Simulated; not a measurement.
# Thermal expansion of cubic BN

BN, cubic, space group F4̄3m (No. 216); a = 3.580 Å. Computed with LDA phonons from the program in the quasi-harmonic approximation.

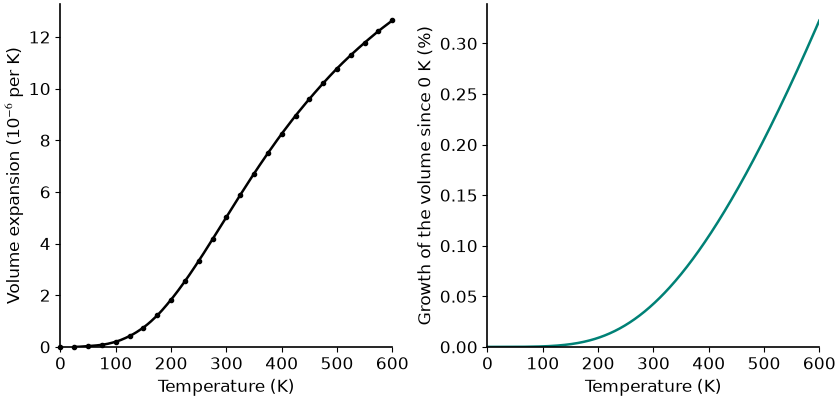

At 300 K the volume grows by 5.0 × 10⁻⁶ per kelvin, which is 1.7 × 10⁻⁶ for a length. From 0 to 600 K the volume grows by 0.32 % in all. These are quasi-harmonic values: phonons at several volumes, no other anharmonic effects.

Run time: 28 s on 8 threads of Arm Neoverse N1, shared host (DFPT phonons, LDA, BN, 2 atoms, k-mesh 12×12×12, cutoff 420 eV, q-mesh 4×4×4).
